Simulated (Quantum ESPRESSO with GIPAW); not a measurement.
## Solid-state NMR of BPO4 by GIPAW

Wanted: NMR shieldings for each site of BPO4.

Main program and level: Quantum ESPRESSO with GIPAW 8.0dev (patched build); DFT, PBEsol, plane-wave PAW (pslibrary 1.0.0 recipes), scalar-relativistic, GIPAW; a patched development version of the program.

### 1. The structure

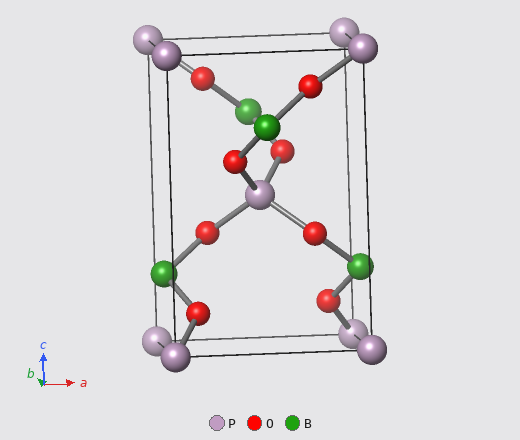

Start, viewed slightly off an axis; phosphorus pink, oxygen red, boron green. This picture shows the conventional cell, with its axes. Bonds to atoms that aren't drawn are left out. Some periodic images of atoms are drawn too.

Coordinates:

```cif
data_structure
_symmetry_space_group_name_H-M 'I-4'
_symmetry_Int_Tables_number 82
_cell_length_a 4.3320
_cell_length_b 4.3320
_cell_length_c 6.6400
_cell_angle_alpha 90.000
_cell_angle_beta 90.000
_cell_angle_gamma 90.000
_cell_volume 124.61
loop_
_atom_site_label
_atom_site_type_symbol
_atom_site_symmetry_multiplicity
_atom_site_Wyckoff_symbol
_atom_site_fract_x
_atom_site_fract_y
_atom_site_fract_z
_atom_site_occupancy
P1 P 2 a 0.00000 0.00000 0.00000 1
O1 O 8 g 0.24029 0.64518 0.37288 1
B1 B 2 c 0.00000 0.50000 0.25000 1
```

The cell is an entry of the Crystallography Open Database; it need not be the form that is stable at ambient conditions.

This structure had its atoms relaxed beforehand (DFT, PBEsol, plane-wave PAW (pslibrary 1.0.0 recipes), Quantum ESPRESSO with GIPAW), starting from the database entry, since shieldings follow bond lengths closely.

### 2. The SCF step

The shielding is a linear response of the occupied states, which this run provides. It is converged far beyond what an energy needs, since the response uses the wavefunctions themselves. No empty states are asked for: the response is solved without them. The mesh has a spacing of 0.35 Å⁻¹ at most. The PAW files were made with ld1.x from the pslibrary 1.0.0 recipes, with GIPAW reconstruction switched on.

Contents of scf.in:

```
&control
  calculation = 'scf'
  prefix = 'x'
  outdir = './tmp/'
  pseudo_dir = './'
/
&system
  ibrav = 0
  nat = 6
  ntyp = 3
  ecutwfc = 55
  ecutrho = 330
  nbnd = 16
/
&electrons
  conv_thr = 1.0d-10
  mixing_beta = 0.7
  electron_maxstep = 100
/
ATOMIC_SPECIES
  P 30.974 P.pbesol-n-kjpaw_psl.1.0.0-gipaw.UPF
  O 15.999 O.pbesol-n-kjpaw_psl.1.0.0-gipaw.UPF
  B 10.810 B.pbesol-n-kjpaw_psl.1.0.0-gipaw.UPF
CELL_PARAMETERS angstrom
  -2.16600000 2.16600000 3.32000000
  2.16600000 -2.16600000 3.32000000
  2.16600000 2.16600000 -3.32000000
ATOMIC_POSITIONS crystal
  P -0.00000000 -0.00000000 -0.00000000
  O 0.01805648 0.61316868 0.88547300
  O 0.86741652 0.98194352 0.59511220
  O 0.72769568 0.13258348 0.11452700
  O 0.38683132 0.27230432 0.40488780
  B 0.75000000 0.25000000 0.50000000
K_POINTS automatic
  6 6 6 0 0 0
```

The run is started by

```console
$ mpirun -np 4 pw.x -nk 4 -in scf.in > scf.out
```

The program printed:

```text
using ibrav=0 with symmetry is DISCOURAGED, use correct ibrav instead

     bravais-lattice index     =            0
     lattice parameter (alat)  =       8.5364  a.u.
     unit-cell volume          =     420.4473 (a.u.)^3
     number of atoms/cell      =            6
     number of atomic types    =            3
     number of electrons       =        32.00
     number of Kohn-Sham states=           16
     kinetic-energy cutoff     =      55.0000  Ry
     charge density cutoff     =     330.0000  Ry
     scf convergence threshold =      1.0E-10
     mixing beta               =       0.7000
     number of iterations used =            8  plain     mixing
     Exchange-correlation= SLA-PW-PSX-PSC
                           (   1   4  10   8   0   0   0)
[...]
P                 5.00    30.97400     P ( 1.00)
     O                 6.00    15.99900     O ( 1.00)
     B                 3.00    10.81000     B ( 1.00)

      4 Sym. Ops. (no inversion) found
[...]
number of k points=    36
[...]
Dense  grid:    42585 G-vectors     FFT dimensions: (  50,  50,  50)

     Smooth grid:    23181 G-vectors     FFT dimensions: (  45,  45,  45)

     Check: negative core charge=   -0.000004

     Initial potential from superposition of free atoms

     starting charge      31.9996, renormalised to      32.0000
     Starting wfcs are   24 randomized atomic wfcs

     Self-consistent Calculation

     iteration #  1     ecut=    55.00 Ry     beta= 0.70
     Davidson diagonalization with overlap
     ethr =  1.00E-02,  avg # of iterations =  2.0

     total energy              =    -229.48173468 Ry
     estimated scf accuracy    <       1.55177773 Ry

     iteration #  2     ecut=    55.00 Ry     beta= 0.70
     Davidson diagonalization with overlap
     ethr =  4.85E-03,  avg # of iterations =  6.3

     total energy              =    -230.51177580 Ry
     estimated scf accuracy    <       0.61257342 Ry

     iteration #  3     ecut=    55.00 Ry     beta= 0.70
     Davidson diagonalization with overlap
     ethr =  1.91E-03,  avg # of iterations =  2.7

     total energy              =    -230.50680434 Ry
     estimated scf accuracy    <       0.19508713 Ry

[...]
total energy              =    -230.65918979 Ry
[...]
iteration # 28     ecut=    55.00 Ry     beta= 0.70
     Davidson diagonalization with overlap
     ethr =  3.04E-11,  avg # of iterations =  7.7

     total energy              =    -230.65918981 Ry
     estimated scf accuracy    <          6.5E-10 Ry

     iteration # 29     ecut=    55.00 Ry     beta= 0.70
     Davidson diagonalization with overlap
     ethr =  2.02E-12,  avg # of iterations =  6.7

     End of self-consistent calculation
     [one-electron energies left out]

!    total energy              =    -230.65918981 Ry
     total all-electron energy =     -1333.062592 Ry
     estimated scf accuracy    <          1.9E-11 Ry

     The total energy is the sum of the following terms:
     one-electron contribution =     -64.18781142 Ry
     hartree contribution      =      50.42347202 Ry
     xc contribution           =     -37.33768395 Ry
     ewald contribution        =     -97.07825211 Ry
     one-center paw contrib.   =     -82.47891435 Ry

     convergence has been achieved in  29 iterations
[...]
JOB DONE.
```

The job ended after 46 s (4 MPI ranks of Arm Neoverse V2, shared host; peak memory 0.6 GiB; 3.1 min of CPU time).

It converged in 29 cycles to an estimated accuracy of 2e-11 Ry, on 36 irreducible k-points.

### 3. Magnetic response

A uniform field breaks periodicity, so gipaw.x applies it as a wave of small q and takes the limit. It solves for the first-order states, builds the induced current and gets the field at each nucleus by Biot–Savart; the PAW spheres add what the smooth waves miss near the nuclei. pawproj makes the reconstruction use the PAW data sets' own projectors.

Contents of nmr.in:

```
&inputgipaw
  job = 'nmr'
  prefix = 'x'
  tmp_dir = './tmp/'
  restart_mode = 'from_scratch'
  verbosity = 'low'
  q_gipaw = 0.01
  spline_ps = .true.
  conv_threshold = 1.0d-11
  use_nmr_macroscopic_shape = .false.
  pawproj(1) = .true.
  pawproj(2) = .true.
  pawproj(3) = .true.
/
```

The run is started by

```console
$ mpirun -np 4 gipaw.x -in nmr.in > nmr.out
```

The program printed:

```text
[banner, memory and clock lines left out]
[a note of our patched build left out]

     Parallelizing q-star over 1 images

     IMPORTANT: XC functional enforced from input :
     Exchange-correlation= PBESOL
                           (   1   4  10   8   0   0   0)
     Any further DFT definition will be discarded
     Please, verify this is what you really want

     Check: negative core charge=   -0.000004
[...]
alpha_pv=     42.2384 eV

     spline_ps is .false., expect some extrapolation errors

     q-space interpolation up to    66.00 Rydberg

     GIPAW job: nmr
     NMR macroscopic correction: no
[...]
Computing the magnetic susceptibility     isolve=0    ethr=  0.1000E-10
     Starting from scratch
     k-point #    1 of    36      pool #  1    cpu time:       0.7
[...]
End of magnetic susceptibility calculation

     f-sum rule (1st term):
           -30.2363          0.0007          0.0000
            -0.0007        -30.2363         -0.0000
             0.0000          0.0000        -30.2331

     f-sum rule (2nd term):
            -0.7253         -0.0007          0.0000
             0.0007         -0.7253          0.0000
             0.0000         -0.0000         -0.7285

     f-sum rule (should be   -30.9600):
           -30.9616         -0.0000          0.0000
             0.0000        -30.9616         -0.0000
             0.0000          0.0000        -30.9616

[... susceptibilities left out ...]
     Contributions to the NMR chemical shifts: -------------------------------

     Macroscopic shape contribution in ppm:                    0.00
             0.0000          0.0000          0.0000
             0.0000          0.0000          0.0000
             0.0000          0.0000          0.0000

     Core contribution in ppm:

     Atom  1  P   pos: (  0.000000  0.000000  0.000000)  core sigma:         907.87
     Atom  2  O   pos: (  0.709934  0.139227 -0.186862)  core sigma:         270.50
     Atom  3  O   pos: (  0.340269  0.230439  0.921823)  core sigma:         270.50
     Atom  4  O   pos: ( -0.230439  0.340269  0.548099)  core sigma:         270.50
     Atom  5  O   pos: (  0.139227  0.249057  0.186862)  core sigma:         270.50
     Atom  6  B   pos: (  0.000000  0.479496  0.367481)  core sigma:         164.77

     Bare contribution in ppm:

     Atom  1  P   pos: (  0.000000  0.000000  0.000000)  bare sigma:         -41.34
[...]
Atom  2  O   pos: (  0.709934  0.139227 -0.186862)  bare sigma:          43.84
[...]
Atom  3  O   pos: (  0.340269  0.230439  0.921823)  bare sigma:          43.84
[...]
Atom  4  O   pos: ( -0.230439  0.340269  0.548099)  bare sigma:          43.84
[...]
Atom  5  O   pos: (  0.139227  0.249057  0.186862)  bare sigma:          43.84
[...]
Atom  6  B   pos: (  0.000000  0.479496  0.367481)  bare sigma:         -45.08
[...]
Diamagnetic contribution in ppm:

     Atom  1  P   pos: (  0.000000  0.000000  0.000000)  dia sigma:          -1.98
[...]
Atom  2  O   pos: (  0.709934  0.139227 -0.186862)  dia sigma:          18.30
[...]
Atom  3  O   pos: (  0.340269  0.230439  0.921823)  dia sigma:          18.30
[...]
Atom  4  O   pos: ( -0.230439  0.340269  0.548099)  dia sigma:          18.30
[...]
Atom  5  O   pos: (  0.139227  0.249057  0.186862)  dia sigma:          18.30
[...]
Atom  6  B   pos: (  0.000000  0.479496  0.367481)  dia sigma:           2.89
[...]
Paramagnetic contribution in ppm:

     Atom  1  P   pos: (  0.000000  0.000000  0.000000)  para sigma:        -580.85
[...]
Atom  2  O   pos: (  0.709934  0.139227 -0.186862)  para sigma:          32.35
[...]
Atom  3  O   pos: (  0.340269  0.230439  0.921823)  para sigma:          32.35
[...]
Atom  4  O   pos: ( -0.230439  0.340269  0.548099)  para sigma:          32.35
[...]
Atom  5  O   pos: (  0.139227  0.249057  0.186862)  para sigma:          32.35
[...]
Atom  6  B   pos: (  0.000000  0.479496  0.367481)  para sigma:         -29.34
[...]
Paramagnetic US occ-occ contribution in ppm:

     Atom  1  P   pos: (  0.000000  0.000000  0.000000)  para_oo sigma:          -4.71
[...]
Atom  2  O   pos: (  0.709934  0.139227 -0.186862)  para_oo sigma:          -3.00
[...]
Atom  3  O   pos: (  0.340269  0.230439  0.921823)  para_oo sigma:          -3.00
[...]
Atom  4  O   pos: ( -0.230439  0.340269  0.548099)  para_oo sigma:          -3.00
[...]
Atom  5  O   pos: (  0.139227  0.249057  0.186862)  para_oo sigma:          -3.00
[...]
Atom  6  B   pos: (  0.000000  0.479496  0.367481)  para_oo sigma:          -0.13
[...]
Paramagnetic US L_R Q_R contribution in ppm:

     Atom  1  P   pos: (  0.000000  0.000000  0.000000)  para_lq sigma:          24.51
[...]
Atom  2  O   pos: (  0.709934  0.139227 -0.186862)  para_lq sigma:        -202.36
[...]
Atom  3  O   pos: (  0.340269  0.230439  0.921823)  para_lq sigma:        -202.36
[...]
Atom  4  O   pos: ( -0.230439  0.340269  0.548099)  para_lq sigma:        -202.36
[...]
Atom  5  O   pos: (  0.139227  0.249057  0.186862)  para_lq sigma:        -202.36
[...]
Atom  6  B   pos: (  0.000000  0.479496  0.367481)  para_lq sigma:          -3.28
[...]
Total NMR chemical shifts in ppm: ---------------------------------------
     (adopting the Simpson convention for anisotropy and asymmetry)-----------

     Atom  1  P   pos: (  0.000000  0.000000  0.000000)  Total sigma:         303.50
           298.7183        -40.7458          0.0000
            40.7458        298.7183          0.0000
             0.0000          0.0000        313.0782

     P       1    anisotropy:     14.36    eta:    0.0000
[...]
Atom  2  O   pos: (  0.709934  0.139227 -0.186862)  Total sigma:         159.64
           178.4794        -14.2932         30.2039
           -17.7095        138.1059        -17.6233
            23.3101        -16.4581        162.3338

     O       2    anisotropy:     69.79    eta:    0.3100
[...]
Atom  3  O   pos: (  0.340269  0.230439  0.921823)  Total sigma:         159.64
[... its tensor is left out ...]
     Atom  4  O   pos: ( -0.230439  0.340269  0.548099)  Total sigma:         159.64
[... its tensor is left out ...]
     Atom  5  O   pos: (  0.139227  0.249057  0.186862)  Total sigma:         159.64
[... its tensor is left out ...]
     Atom  6  B   pos: (  0.000000  0.479496  0.367481)  Total sigma:          89.83
            88.7335          4.6399         -0.0000
            -4.6399         88.7335          0.0000
            -0.0000          0.0000         92.0212

     B       6    anisotropy:      3.29    eta:    0.0000
[...]
```

Elapsed: 5.1 min, on 4 MPI ranks; peak memory 0.34 GiB.

The f-sum rule is met to 0.0016 of 31.0 (0.005 %). Converged shieldings require that this miss be small, but a small miss does not prove them.

From the symmetric part of each tensor, with principal values σ11 ≤ σ22 ≤ σ33: σ_iso is their mean, the span is σ33 − σ11 and the skew 3(σ_iso − σ22)/span. (gipaw.x prints an anisotropy in another convention.)

```tsv
site	atom no.	atoms in cell	σ_iso (ppm)	span (ppm)	skew
P	1	1	303.5	14.4	1.00
O	2	4	159.6	77.0	0.63
B	6	1	89.8	3.3	1.00
```

The macroscopic shape term is switched off. For a spherical sample the valence susceptibility of this run would add about 9 ppm to every site, a rough estimate, since the susceptibility converges slowly and lacks part of the PAW terms. Differences within the crystal don't depend on it, but shieldings of different compounds can't be compared to better than a few ppm without it.

An axis of order three or more runs through P and B, so two principal values coincide and the skew is ±1. In this run the largest span is that of O (site symmetry 1), with principal values 129.2, 143.6 and 206.2 ppm.

11B and 17O also have a quadrupolar coupling here. It is not given: on PAW files the efg job of this gipaw.x leaves out the augmentation charge of neighbouring atoms and can miss by tens of per cent.

### 4. Sites, surroundings and shifts

A shielding is counted from the bare nucleus and a shift from a reference compound, with the opposite sign. A fitted line does better than one reference, as its slope takes up part of the functional's error.

To turn shieldings into shifts, lines fitted to measured solids are used. 31P: δ = (270.1 − σ) / 1.158, zero at H3PO4 85%, fitted to 4 measured values, from AlPO4, CsH2PO4, Li3PO4 and NH4H2PO4, with a scatter of 0.89 ppm r.m.s. (this compound left out), on σ without the shape term; 11B: δ = (95.8 − σ), zero at BF3.Et2O, fitted to 4 measured values, from BN, Ca(BH4)2 and LiBH4, with a scatter of 2.2 ppm r.m.s., with σ taken with the shape term of a sphere (8.7 ppm here). Kinds of site that fitted badly were split off after the misses were seen, so the scatter is that of the points kept.

Covalently bonded atoms count as neighbours within 1.18 times the sum of their radii. Otherwise a cation's neighbours lie within 1.2 times its shortest bond (1.3 for large cations, each anion's radius taken off where they differ), and an anion's are the cations that count it.

```tsv
site	atom no.	atoms in cell	surroundings	bonds (Å)	δ_iso (ppm)
P	1	1	PO4, Q4(4B)	1.541	-28.8
O	2	4	bridging B-O-P, 130°	1.46 to 1.54	-
B	6	1	BO4	1.465	-2.8
```

Simulated spectrum, 31P MAS at 40 kHz, 18.8 T (324.3 MHz), lines broadened by 1.2 ppm; rigid lattice, with dipolar and J couplings left out: a single narrow line at -28.8 ppm.

### 5. Results

| Quantity | Value |
| --- | --- |
| 31P shift | -28.8 ppm |
| 11B shift | -2.8 ppm |
| 17O shielding without shape term | 159.6 ppm |

**Reading.** 31P has one site (PO4, Q4(4B)), with isotropic shift -28.8 ppm. 11B has one site (BO4), with isotropic shift -2.8 ppm. No sound run at another cutoff or mesh is at hand, so convergence rests on the f-sum rule and on experience with these files. This build of gipaw.x prints that it is not audited and that its numbers are no references by themselves. It also reports spline_ps as false although the input sets it; why was not traced. pw.x warned of eigenvalues not converged in some cycles of 2 ground-state runs, which then met the threshold.

[Banner, clock, file and message-heading lines were taken out of the pw.x and gipaw.x logs.]

[Logs are printed without paths, hosts, clocks, repeated set-up lines and the standing remarks that a program may print on its own settings, such as how far it seeks lower states.]

[Hosts, paths, dates, database ids (printed as entryN), source tags and the programs' standing remarks are cut or masked in the printed files.]

[Where no reference line passes its bar on scatter, no shift is given, so a measured shift of this compound may stand uncompared.]
